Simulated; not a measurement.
# WHO (doublet): inputs that go wrong at a displaced geometry (v2)

2 inputs are run for WHO (doublet) as typed; the log has to tell whether the result can be used and what must change.

The runs use an electronic-structure code, Gaussian basis; the settings change from run to run.

30 further runs of the same task are left out: 3 for a known fault of the program, 13 that didn't finish, 14 set aside as unsound or not needed.

**1. What is computed**

The geometry is a PBE0/def2-TZVP stationary point (not a proven minimum) with its atoms shifted at random (size 0.100 Å). No spin-orbit coupling is included. Elements past krypton take def2 core potentials.

3 atoms, charge 0, spin multiplicity 2.

Atoms are counted from 1 here; the program's logs count them from 0.

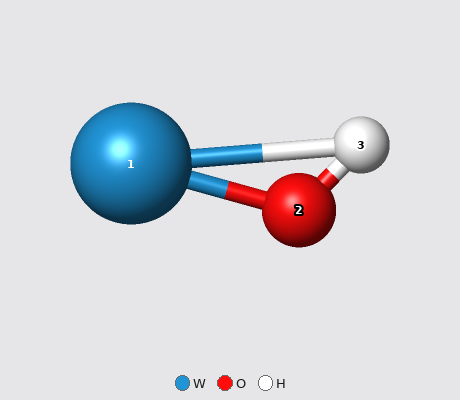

The structure; tungsten blue, oxygen red, hydrogen white; atoms are numbered from 1 in the order of the file.

As a file:

```xyz
3
charge 0, multiplicity 2
W     0.0136    0.0052    0.1570
O    -0.1513   -0.1032   -1.6673
H    -0.0747    0.6974   -2.1701
```

**2. Try 1**

in.yaml

```yaml
crystal:
  periodic: [false, false, false]
  atoms:
    - {symbol: W, position_ang: [0.013577, 0.005155, 0.156998]}
    - {symbol: O, position_ang: [-0.151297, -0.103168, -1.667257]}
    - {symbol: H, position_ang: [-0.074677, 0.697409, -2.170118]}
basis:
  gaussian: {orbitals: def2-SVP}
magnetization: {spin_polarized: false, initial_magnetization: 1}
correlation: {method: ccsd_t, frozen_orbitals: {W: 0}}
accuracy: high
output: {forces: true}
```

Command:

```bash
$ dft run in.yaml --threads 1 --pin off --events-out ev --progress --plain --max-ram 2393MiB
```

Output:

```text
Functional definition: HF
  name "HF"
  cite "Fock, Z. Phys. 61, 126 (1930) doi:10.1007/BF01340294"
  parent pbe
  exchange = exact_x
  correlation = 0
Error: "frozen_orbitals" has no count for O
```

Wall time 0.06 s (1 thread of Arm Neoverse V1, shared host).

What is wrong: The run was refused. The frozen-orbital counts are incomplete or too large. To mend it, leave frozen_orbitals out, or give each element a count that its core has.

**3. Try 2**

in.yaml

```yaml
crystal:
  periodic: [false, false, false]
  atoms:
    - {symbol: W, position_ang: [0.013577, 0.005155, 0.156998]}
    - {symbol: O, position_ang: [-0.151297, -0.103168, -1.667257]}
    - {symbol: H, position_ang: [-0.074677, 0.697409, -2.170118]}
basis:
  gaussian: {orbitals: def2-SVP}
magnetization: {spin_polarized: false, initial_magnetization: 1}
correlation: {active_space: {window: {electrons: 29, orbitals: 14}}}
```

Same command.

Output:

```text
Functional definition: HF
  name "HF"
  cite "Fock, Z. Phys. 61, 126 (1930) doi:10.1007/BF01340294"
  parent pbe
  exchange = exact_x
  correlation = 0
498 factors; integrals over basis functions are off by at most 8.3e-4 eV
mean field evaluation 1: about -3851.6036 eV, gradient 3.2e1 eV
mean field evaluation 2: about -3851.6090 eV, gradient 3.2e1 eV
mean field evaluation 4: about -3853.9066 eV, gradient 3.0e0 eV
mean field evaluation 8: about -3853.9646 eV, gradient 2.8e-1 eV
mean field evaluation 16: about -3854.2604 eV, gradient 3.1e-3 eV
mean field evaluation 32: about -3854.4246 eV, gradient 2.5e0 eV
mean field evaluation 64: about -3854.1878 eV, gradient 1.1e0 eV
mean field evaluation 96: about -3854.4121 eV, gradient 1.2e-1 eV
mean field evaluation 128: about -3854.4413 eV, gradient 4.1e-2 eV
mean field evaluation 160: about -3854.4419 eV, gradient 1.6e-2 eV
mean field evaluation 192: about -3853.9762 eV, gradient 4.0e0 eV
mean field evaluation 224: about -3854.4052 eV, gradient 1.1e-1 eV
mean field evaluation 256: about -3854.3734 eV, gradient 1.3e-1 eV
mean field evaluation 288: about -3854.4320 eV, gradient 5.2e-2 eV
mean field evaluation 320: about -3854.4091 eV, gradient 7.5e-1 eV
mean field evaluation 352: about -3853.9535 eV, gradient 2.4e-2 eV
mean field evaluation 384: about -3854.0349 eV, gradient 8.4e-1 eV
mean field evaluation 416: about -3854.4300 eV, gradient 1.6e0 eV
mean field evaluation 448: about -3854.4415 eV, gradient 6.0e-1 eV
mean field -3854.44207459 eV, -141.6481336064 hartree, gradient 2.4e-6 eV, S^2 0.750000; 27 other end points of the search recorded, 0 dependent functions left out
reference -3854.44207459 eV, -141.6481336064 hartree; 12, 11 occupied and 39, 40 virtual orbitals, 498 factors
Error: 29 electrons in 14 orbitals form no window around the highest filled level of the reference
```

Run time: 8 s. Hardware: 1 thread of Arm Neoverse V1, shared host.

**Diagnosis.** The run stopped with an error. The active window can't be built from these electrons and orbitals. Fix: choose counts that fit the spin, the electrons and the basis.

**4. How the runs ended**

| try | level | ended | cause | time |
| --- | --- | --- | --- | --- |
| 1 | CCSD(T) on ROHF/def2-SVP | refused | the frozen-orbital counts are incomplete or too large | 0.06 s |
| 2 | CASSCF(29,14)/def2-SVP | stopped by an error | the active window can't be built from these electrons and orbitals | 8 s |

1 refused, 1 stopped by an error.
